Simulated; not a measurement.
## LiVO2: geometry relaxation (part 1 of 2)

- system: LiVO2 (R-3m, 4 atoms in the cell)
- method: DFT PBE+U, scalar-relativistic, plane waves, PAW, Ueff = 3.25 eV on V d, spin-polarised

The structure derives from an entry of the Crystallography Open Database. Figures and captions count atoms from 1; the log counts them from 0 in places.

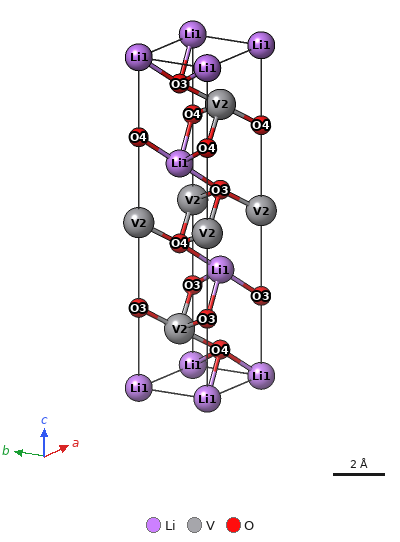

*The input geometry (ball-and-stick view of the cell 3 times as large as that of the calculation, set on its symmetry axes, seen at an oblique angle; atoms are numbered from 1 in the order of the input). An atom can appear more than once, as a periodic image.*

## Input file
```yaml
crystal:
  lattice:
    - [1.4291224712, 0.8251042435, 4.9608177921]
    - [-1.4291224712, 0.8251042435, 4.9608177921]
    - [0.0, -1.650208487, 4.9608177921]
  atoms:
    - { symbol: Li, position: [0.0, 0.0, 0.0] }
    - { symbol: V, position: [0.5, 0.5, 0.5], spin: 1.67 }
    - { symbol: O, position: [0.2418, 0.2418, 0.2418] }
    - { symbol: O, position: [0.7582, 0.7582, 0.7582] }
basis:
  ecutwfc: 420
  ecutrho_ratio: 4
kpoints:
  mp_grid: { grid: [8, 8, 8] }
hamiltonian:
  xc: pbe
  hubbard: { sites: [{ species: V, l: d, u_eff: 3.25 }] }
scf:
  occupations: { method: gaussian, width: 0.05 }
  lower_state_search: "off"
output:
  forces: true
  stress: true
  eigenvalues: true
  populations: true
magnetization:
  spin_polarized: true
relax:
  f_tol: 0.04
  max_steps: 40
  cell: { stress_tol: 0.4, fix: [volume] }
checkpoint:
  read: start.run
  write: ck
  compress: false
  write_wavefunctions: false
  write_every: 100000
```

Hardware: 4 threads of Intel Xeon (Sapphire Rapids), 32 GiB of memory available, shared host.

Run as:
```bash
dft run input.yaml --threads 4 --pin off --max-ram 7168MiB --backend cpu --events-out ev --progress --plain --runs-dir out
```

## Log
```
Warning: checkpoint.read: spin seed differs: saved 089b05870709…, current c3da4444f2ee…; the loaded state replaces the seed-built initial guess (but the starting_ns of a DFT+U solve that opens without the state's occupation matrices), so the run may converge into the producing seed's basin, or, where the symmetry group that follows from this deck's starting moments and starting_ns does not hold the saved magnetisation, lose that magnetisation at its first build. Where atoms have moved since the state was saved, this difference can also decide whether moments are moved with them. A self-consistent run of this deck without the state starts from its starting moments and, under a DFT+U term, its starting_ns
basis.fft_grid_basis auto: the FFT boxes are laid along the combinations [[1, 0, -1], [0, 1, -1], [0, 0, 1]] of the cell's own vectors, 2.858, 2.858 and 5.228 Å long. The dense box has 20×20×36 points. Along the cell's own vectors, as sized, it would have 36×36×36, 3.24 times as many. Of the 12 symmetry operations that the crystal satisfies within crystal.symmetry.tolerance (time reversal apart; of a slab, those that keep its plane) the dense box along the cell's own vectors carries 12, and the one as laid loses 8 of those. basis.fft_grid_basis: typed keeps the cell's own vectors: state it where this run's energies or levels are differenced outside the engine with another run's, or held beside a run that keeps those vectors.
Li: projections on atomic orbitals take those of the free atom 1s2 2s1, of charge +0.00 (hamiltonian.pseudopotentials.projection_atoms); the dataset's partial waves leave at most 8.9e-11 of an orbital's norm unspanned inside its sphere
V: projections on atomic orbitals take those of the free atom [Ne] 3s2 3p6 3d3 4s2, of charge +0.00 (hamiltonian.pseudopotentials.projection_atoms); the dataset's partial waves leave at most 5.8e-7 of an orbital's norm unspanned inside its sphere
O: projections on atomic orbitals take those of the free atom [He] 2s2 2p4, of charge +0.00 (hamiltonian.pseudopotentials.projection_atoms); the dataset's partial waves leave at most 1.9e-8 of an orbital's norm unspanned inside its sphere
Engine: dft, x86_64-unknown-linux-gnu
Pseudopotentials: kind: paw
Pseudopotential: Li, paw, valence charge 3, recommended cutoff 420 eV (normal), Li.paw
Pseudopotential: V, paw, valence charge 13, recommended cutoff 420 eV (normal), V.paw
Pseudopotential: O, paw, valence charge 6, recommended cutoff 420 eV (normal), O.paw
Functional definition: PBE
  parameter kappa = 0.804
  parameter beta = 0.06672455060314922
  exchange = pbe_x(kappa = kappa, mu = beta*pi^2/3)
  correlation = pbe_c(beta = beta)
Crystal: 4 atoms, lattice volume = 35.098 Å³
Basis set: ecut = 420 eV, 683 PW (Γ), FFT grids on a1−a3, a2−a3, a3, exchange–correlation on 40×40×72 points (8 copies of the dense FFT grid, shifted against one another)
Bands: 19, of which v1, the nominal top of the filled ones, is band 14 counted from 1 (13 counted from 0)
Symmetry: 12 space group operations
Space group: R-3m (ITA 166), of the structure as read, at distance tolerance 3.3e-5 Å
Magnetic group: BNS 166.97 (UNI 1327), of the structure as read, at distance tolerance 3.3e-5 Å
k-points: 65 of 512
Non-local potential: Li, projectors of the file, l = 0: 3, l = 1: 2, l = 2: 1
Non-local potential: V, projectors of the file, l = 0: 3, l = 1: 2, l = 2: 3, l = 3: 1
Non-local potential: O, projectors of the file, l = 0: 2, l = 1: 2, l = 2: 1
PAW form: soft (Blöchl's): semilocal exchange-correlation on the pseudo side does not see the compensation charge
PAW one-centre angular grid: Li, 110 points (default); XC on 64 Gauss nodes
PAW one-centre angular grid: V, 590 points (default); XC on 64 Gauss nodes
PAW one-centre angular grid: O, 110 points (default); XC on 64 Gauss nodes
Initial density: read from a saved state, or passed on in memory by an earlier SCF of this step, an earlier step, the calling program or the single point that the run made first
Starting moments: Σ|m| = 1.67 μB on 1 of 4 sites; this step starts from the density that it was given
Initial wavefunctions: pseudopotential atomic-orbital guess
Functional: x = pbe(κ = 0.804, μ = 0.2195149727645171), c = pbe(β = 0.06672455060314922)
iter 1 solved again at ethr=3.00e-8 eV; its pass at ethr=3.10e-3 eV (dr2=8.39e-6 eV) is discarded
SCF iter   1: F=—  HF=-4253.583738 eV  |F-HF|=—  |Δ(HF+E_count)|=         —  Δρ=4.40e-6 (↑4.40e-6 ↓3.21e-6)  dr2=1.79e-9  dr2_m=4.35e-9  M=2.000 μB ∫|m|=2.044 μB  β_m=0.30  ethr=3.00e-8  ⟨swp⟩=3.0  Hψ=16427  notcnv=0
preconditioner: auto → none  [insulator: Δε(μ)=1.889 eV  Ē_g=11.888 eV  σ=0.050 eV  W_gap=1.00  n_scr=10 (ndim 8)  ℏωp=26.6 eV  f_vac=0.000  D(μ)=0.00/eV (n_scr^D=0)  ε∞_Penn≈6.0]
SCF iter   2: F=-4253.583738 eV  HF=-4253.583738 eV  |F-HF|=1.81e-9  |Δ(HF+E_count)|=   3.26e-9  Δρ=3.06e-6 (↑2.66e-6 ↓3.06e-6)  dr2=2.30e-10  dr2_m=2.52e-9  M=2.000 μB ∫|m|=2.044 μB  ethr=6.39e-12  ⟨swp⟩=5.0  Hψ=7829  notcnv=0
SCF 1 converged in 2 iterations: F = -4253.583738 eV  dr2 = 2.30e-10
  greatest PAW one-centre occupation: 1.000 electrons in one spin orbital (limit 2), on the Li atom at site 0 (counted from 0), in its partial waves of l = 0
relax step   1: F+E_penalty+E_count = -4253.58373810 eV  Δ(F+E_penalty+E_count) = +0.000e0 eV  max|allowed force component| = 9.332e-1 eV/Å  Δτ_max = 0.0000 Å  P = +15.708 GPa  Ω = 35.098 Å³  fix = [volume]  reactions: volume +15.708 GPa  (2 SCF iters, dr2 threshold 1.00e-7 eV, accepted)
Basis set: ecut = 420 eV, 669 PW (Γ), FFT grids on a1−a3, a2−a3, a3, exchange–correlation on 40×40×72 points (8 copies of the dense FFT grid, shifted against one another)
Initial density: handed on by an earlier stage of this run
Initial wavefunctions: those handed on with the density
iter 1 solved again at ethr=3.78e-5 eV; its pass at ethr=3.10e-3 eV (dr2=1.06e-2 eV) is discarded
SCF iter   1: F=—  HF=-4253.685044 eV  |F-HF|=—  |Δ(HF+E_count)|=         —  Δρ=7.25e-3 (↑7.25e-3 ↓2.98e-3)  dr2=1.09e-2  dr2_m=3.87e-3  M=2.000 μB ∫|m|=2.050 μB  β_m=0.30  ethr=3.78e-5  ⟨swp⟩=1.2  Hψ=13274  notcnv=0
preconditioner: auto → none  [insulator: Δε(μ)=1.739 eV  Ē_g=11.720 eV  σ=0.050 eV  W_gap=1.00  n_scr=8 (ndim 8)  ℏωp=26.6 eV  f_vac=0.000  D(μ)=0.00/eV (n_scr^D=0)  ε∞_Penn≈6.1]
SCF iter   2: F=—  HF=-4253.687385 eV  |F-HF|=—  |Δ(HF+E_count)|=   2.34e-3  Δρ=4.91e-3 (↑4.91e-3 ↓1.93e-3)  dr2=2.87e-3  dr2_m=2.09e-3  M=2.000 μB ∫|m|=2.050 μB  β_m=0.49  ethr=3.78e-5  ⟨swp⟩=2.1  Hψ=3854  notcnv=0
SCF iter   3: F=—  HF=-4253.692533 eV  |F-HF|=—  |Δ(HF+E_count)|=   5.15e-3  Δρ=2.15e-3 (↑2.15e-3 ↓8.94e-4)  dr2=1.42e-3  dr2_m=3.48e-4  M=2.000 μB ∫|m|=2.050 μB  β_m=0.49  ethr=1.02e-5  ⟨swp⟩=2.0  Hψ=4714  notcnv=0
SCF iter   4: F=—  HF=-4253.693280 eV  |F-HF|=—  |Δ(HF+E_count)|=   7.47e-4  Δρ=9.63e-4 (↑9.63e-4 ↓7.18e-4)  dr2=7.27e-4  dr2_m=6.97e-5  M=2.000 μB ∫|m|=2.049 μB  β_m=0.45  ethr=5.07e-6  ⟨swp⟩=2.5  Hψ=4442  notcnv=0
SCF iter   5: F=—  HF=-4253.693381 eV  |F-HF|=—  |Δ(HF+E_count)|=   1.01e-4  Δρ=2.55e-4 (↑2.55e-4 ↓2.14e-4)  dr2=6.87e-6  dr2_m=1.27e-5  M=2.000 μB ∫|m|=2.049 μB  β_m=0.66  ethr=2.60e-6  ⟨swp⟩=2.7  Hψ=3863  notcnv=0
SCF iter   6: F=—  HF=-4253.693443 eV  |F-HF|=—  |Δ(HF+E_count)|=   6.25e-5  Δρ=1.24e-4 (↑1.24e-4 ↓8.69e-5)  dr2=2.85e-6  dr2_m=2.14e-6  M=2.000 μB ∫|m|=2.049 μB  β_m=0.77  ethr=2.45e-8  ⟨swp⟩=2.0  Hψ=4290  notcnv=0
iter 7 did not close the SCF: its close was put off for a magnetic moment that had not settled (scf_convergence_deferred on its scf_iter line)
SCF iter   7: F=-4253.693453 eV  HF=-4253.693453 eV  |F-HF|=3.75e-8  |Δ(HF+E_count)|=   1.03e-5  Δρ=2.31e-5 (↑2.31e-5 ↓2.27e-5)  dr2=2.66e-7  dr2_m=7.72e-8  M=2.000 μB ∫|m|=2.049 μB  β_m=0.81  ethr=1.43e-9  ⟨swp⟩=3.5  Hψ=11192  notcnv=0
SCF iter   8: F=-4253.693454 eV  HF=-4253.693454 eV  |F-HF|=6.77e-9  |Δ(HF+E_count)|=   1.79e-7  Δρ=5.67e-6 (↑5.67e-6 ↓2.92e-6)  dr2=3.13e-9  dr2_m=5.33e-9  M=2.000 μB ∫|m|=2.049 μB  ethr=9.48e-10  ⟨swp⟩=1.8  Hψ=8145  notcnv=0
SCF 2 converged in 8 iterations: F = -4253.693454 eV  dr2 = 3.13e-9
relax step   2: F+E_penalty+E_count = -4253.69345354 eV  Δ(F+E_penalty+E_count) = -1.097e-1 eV  max|allowed force component| = 3.975e-1 eV/Å  Δτ_max = 0.0343 Å  P = +10.617 GPa  Ω = 35.098 Å³  energy of the carried Pulay correction = +8.583e-15 eV  fix = [volume]  reactions: volume +10.617 GPa  (8 SCF iters, dr2 threshold 4.00e-7 eV, accepted)
Basis set: ecut = 420 eV, 675 PW (Γ), FFT grids on a1−a3, a2−a3, a3, exchange–correlation on 40×40×72 points (8 copies of the dense FFT grid, shifted against one another)
iter 1 solved again at ethr=2.31e-6 eV; its pass at ethr=3.10e-3 eV (dr2=6.47e-4 eV) is discarded
SCF iter   1: F=—  HF=-4253.701295 eV  |F-HF|=—  |Δ(HF+E_count)|=         —  Δρ=1.25e-3 (↑1.25e-3 ↓7.23e-4)  dr2=6.74e-4  dr2_m=5.83e-5  M=2.000 μB ∫|m|=2.050 μB  β_m=0.30  ethr=2.31e-6  ⟨swp⟩=2.1  Hψ=11795  notcnv=0
preconditioner: auto → none  [insulator: Δε(μ)=1.964 eV  Ē_g=11.703 eV  σ=0.050 eV  W_gap=1.00  n_scr=8 (ndim 8)  ℏωp=26.6 eV  f_vac=0.000  D(μ)=0.00/eV (n_scr^D=0)  ε∞_Penn≈6.2]
SCF iter   2: F=—  HF=-4253.701203 eV  |F-HF|=—  |Δ(HF+E_count)|=   9.13e-5  Δρ=7.59e-4 (↑7.59e-4 ↓3.51e-4)  dr2=1.03e-4  dr2_m=3.62e-5  M=2.000 μB ∫|m|=2.050 μB  β_m=0.41  ethr=2.31e-6  ⟨swp⟩=2.0  Hψ=3285  notcnv=0
SCF iter   3: F=—  HF=-4253.701284 eV  |F-HF|=—  |Δ(HF+E_count)|=   8.02e-5  Δρ=4.16e-4 (↑4.16e-4 ↓1.55e-4)  dr2=2.53e-5  dr2_m=1.42e-5  M=2.000 μB ∫|m|=2.051 μB  β_m=0.56  ethr=3.69e-7  ⟨swp⟩=2.0  Hψ=3390  notcnv=0
SCF iter   4: F=—  HF=-4253.701338 eV  |F-HF|=—  |Δ(HF+E_count)|=   5.44e-5  Δρ=2.46e-4 (↑2.46e-4 ↓2.02e-4)  dr2=5.61e-5  dr2_m=3.97e-6  M=2.000 μB ∫|m|=2.051 μB  β_m=0.50  ethr=9.04e-8  ⟨swp⟩=2.0  Hψ=4290  notcnv=0
SCF iter   5: F=—  HF=-4253.701344 eV  |F-HF|=—  |Δ(HF+E_count)|=   5.58e-6  Δρ=6.99e-5 (↑6.99e-5 ↓5.69e-5)  dr2=9.27e-7  dr2_m=4.30e-7  M=2.000 μB ∫|m|=2.051 μB  β_m=0.75  ethr=9.04e-8  ⟨swp⟩=2.0  Hψ=4104  notcnv=0
SCF iter   6: F=-4253.701346 eV  HF=-4253.701346 eV  |F-HF|=2.88e-8  |Δ(HF+E_count)|=   2.32e-6  Δρ=1.70e-5 (↑1.70e-5 ↓1.03e-5)  dr2=1.05e-7  dr2_m=1.81e-8  M=2.000 μB ∫|m|=2.051 μB  ethr=1.43e-9  ⟨swp⟩=5.3  Hψ=10277  notcnv=0
SCF 3 converged in 6 iterations: F = -4253.701346 eV  dr2 = 1.05e-7
relax step   3: F+E_penalty+E_count = -4253.70134590 eV  Δ(F+E_penalty+E_count) = -7.892e-3 eV  max|allowed force component| = 8.435e-2 eV/Å  Δτ_max = 0.0152 Å  P = +9.296 GPa  Ω = 35.098 Å³  energy of the carried Pulay correction = +4.757e-15 eV  fix = [volume]  reactions: volume +9.296 GPa  (6 SCF iters, dr2 threshold 4.00e-7 eV, accepted)
iter 1 solved again at ethr=1.74e-7 eV; its pass at ethr=3.10e-3 eV (dr2=4.87e-5 eV) is discarded
SCF iter   1: F=—  HF=-4253.701710 eV  |F-HF|=—  |Δ(HF+E_count)|=         —  Δρ=3.42e-4 (↑3.42e-4 ↓2.00e-4)  dr2=5.10e-5  dr2_m=4.04e-6  M=2.000 μB ∫|m|=2.052 μB  β_m=0.30  ethr=1.74e-7  ⟨swp⟩=2.0  Hψ=11489  notcnv=0
preconditioner: auto → none  [insulator: Δε(μ)=1.960 eV  Ē_g=11.687 eV  σ=0.050 eV  W_gap=1.00  n_scr=8 (ndim 8)  ℏωp=26.6 eV  f_vac=0.000  D(μ)=0.00/eV (n_scr^D=0)  ε∞_Penn≈6.2]
SCF iter   2: F=—  HF=-4253.701702 eV  |F-HF|=—  |Δ(HF+E_count)|=   8.31e-6  Δρ=2.01e-4 (↑2.01e-4 ↓9.14e-5)  dr2=7.43e-6  dr2_m=2.57e-6  M=2.000 μB ∫|m|=2.052 μB  β_m=0.40  ethr=1.74e-7  ⟨swp⟩=2.0  Hψ=3281  notcnv=0
SCF iter   3: F=—  HF=-4253.701708 eV  |F-HF|=—  |Δ(HF+E_count)|=   5.48e-6  Δρ=1.17e-4 (↑1.17e-4 ↓4.27e-5)  dr2=2.39e-6  dr2_m=1.08e-6  M=2.000 μB ∫|m|=2.052 μB  β_m=0.51  ethr=2.65e-8  ⟨swp⟩=2.0  Hψ=3425  notcnv=0
SCF iter   4: F=—  HF=-4253.701711 eV  |F-HF|=—  |Δ(HF+E_count)|=   3.14e-6  Δρ=6.49e-5 (↑6.49e-5 ↓4.80e-5)  dr2=2.55e-6  dr2_m=3.77e-7  M=2.000 μB ∫|m|=2.052 μB  β_m=0.52  ethr=8.55e-9  ⟨swp⟩=2.0  Hψ=4160  notcnv=0
iter 5 did not close the SCF: its close was put off until two iterations running show no level that it waits for move by more than its bar (scf_convergence_deferred on its scf_iter line)
SCF iter   5: F=-4253.701712 eV  HF=-4253.701712 eV  |F-HF|=7.98e-8  |Δ(HF+E_count)|=   1.20e-6  Δρ=1.86e-5 (↑1.86e-5 ↓1.48e-5)  dr2=6.33e-8  dr2_m=2.82e-8  M=2.000 μB ∫|m|=2.052 μB  β_m=0.76  ethr=1.43e-9  ⟨swp⟩=2.5  Hψ=9249  notcnv=0
SCF iter   6: F=-4253.701712 eV  HF=-4253.701712 eV  |F-HF|=4.99e-9  |Δ(HF+E_count)|=   1.53e-7  Δρ=4.23e-6 (↑4.23e-6 ↓3.15e-6)  dr2=9.00e-9  dr2_m=9.80e-10  M=2.000 μB ∫|m|=2.052 μB  ethr=2.26e-10  ⟨swp⟩=2.0  Hψ=7562  notcnv=0
SCF 4 converged in 6 iterations: F = -4253.701712 eV  dr2 = 9.00e-9
relax step   4: F+E_penalty+E_count = -4253.70171200 eV  Δ(F+E_penalty+E_count) = -3.661e-4 eV  max|allowed force component| = 3.513e-4 eV/Å  Δτ_max = 0.0041 Å  P = +8.943 GPa  Ω = 35.098 Å³  energy of the carried Pulay correction = +4.033e-15 eV  fix = [volume]  reactions: volume +8.943 GPa  (6 SCF iters, dr2 threshold 4.00e-7 eV, accepted)
Initial wavefunctions: pseudopotential atomic-orbital guess (no wavefunctions were taken with the density)
iter 1 solved again at ethr=5.07e-8 eV; its pass at ethr=3.10e-3 eV (dr2=1.42e-5 eV) is discarded
SCF iter   1: F=—  HF=-4253.704556 eV  |F-HF|=—  |Δ(HF+E_count)|=         —  Δρ=2.10e-4 (↑2.10e-4 ↓1.94e-4)  dr2=5.97e-6  dr2_m=1.94e-7  M=2.000 μB ∫|m|=2.052 μB  β_m=0.30  ethr=5.07e-8  ⟨swp⟩=3.0  Hψ=16224  notcnv=0
preconditioner: auto → none  [insulator: Δε(μ)=1.955 eV  Ē_g=11.686 eV  σ=0.050 eV  W_gap=1.00  n_scr=8 (ndim 8)  ℏωp=26.6 eV  f_vac=0.000  D(μ)=0.00/eV (n_scr^D=0)  ε∞_Penn≈6.2]
SCF iter   2: F=—  HF=-4253.704614 eV  |F-HF|=—  |Δ(HF+E_count)|=   5.80e-5  Δρ=1.45e-4 (↑1.45e-4 ↓1.34e-4)  dr2=2.66e-6  dr2_m=9.67e-8  M=2.000 μB ∫|m|=2.052 μB  β_m=0.57  ethr=2.13e-8  ⟨swp⟩=1.0  Hψ=2470  notcnv=0
SCF iter   3: F=—  HF=-4253.704663 eV  |F-HF|=—  |Δ(HF+E_count)|=   4.91e-5  Δρ=4.54e-5 (↑4.54e-5 ↓3.85e-5)  dr2=1.98e-6  dr2_m=1.03e-8  M=2.000 μB ∫|m|=2.052 μB  β_m=0.44  ethr=9.51e-9  ⟨swp⟩=2.0  Hψ=3640  notcnv=0
SCF iter   4: F=—  HF=-4253.704664 eV  |F-HF|=—  |Δ(HF+E_count)|=   5.98e-7  Δρ=8.46e-6 (↑8.46e-6 ↓7.70e-6)  dr2=3.28e-8  dr2_m=8.61e-10  M=2.000 μB ∫|m|=2.052 μB  β_m=0.45  ethr=7.06e-9  ⟨swp⟩=2.3  Hψ=3378  notcnv=0
SCF iter   5: F=-4253.704664 eV  HF=-4253.704664 eV  |F-HF|=1.13e-8  |Δ(HF+E_count)|=   1.09e-7  Δρ=3.19e-6 (↑3.19e-6 ↓2.71e-6)  dr2=2.29e-9  dr2_m=2.54e-10  M=2.000 μB ∫|m|=2.052 μB  ethr=9.14e-12  ⟨swp⟩=2.3  Hψ=8295  notcnv=0
SCF 5 converged in 5 iterations: F = -4253.704664 eV  dr2 = 2.29e-9
relax step   5: F+E_penalty+E_count = -4253.70466377 eV  Δ(F+E_penalty+E_count) = -2.952e-3 eV  max|allowed force component| = 2.172e-4 eV/Å  Δτ_max = 0.0000 Å  P = +9.082 GPa  Ω = 35.098 Å³  fix = [volume]  reactions: volume +9.082 GPa  stress off target by 4.09e-1 GPa on what of the cell is left free  SCF on the basis re-selected at this cell (its energy is not comparable with the rows above)  (5 SCF iters)
basis re-selected at this cell: Δ(F+E_penalty+E_count) = -2.952e-3 eV, ΔP = +0.139 GPa vs the last step (what re-selecting the basis moved, of the pressure what is left beyond the Pulay correction that the steps carried, after the strain that the cell walked since its last selection, with what the two solves' SCF thresholds leave and, on support functions, any second-order correction that the steps lacked; it is no measure of the basis error at this ecutwfc). This SCF's stress stands 4.09e-1 GPa from its target on what of the cell is left free (relax.cell.stress_tol is 4.00e-1 GPa) and its largest allowed force component is 2.17e-4 eV/Å (relax.f_tol is 4.00e-2 eV/Å): not within both, so this SCF does not close the relaxation
iter 1 solved again at ethr=3.15e-8 eV; its pass at ethr=3.10e-3 eV (dr2=8.82e-6 eV) is discarded
```

Timing: the PBE+U fixed-volume relaxation behind this (4 atoms in its input) took 16 s of wall time on 4 threads of Intel Xeon Platinum 8488C (Sapphire Rapids). The machine was shared with other jobs. The program was a development build.
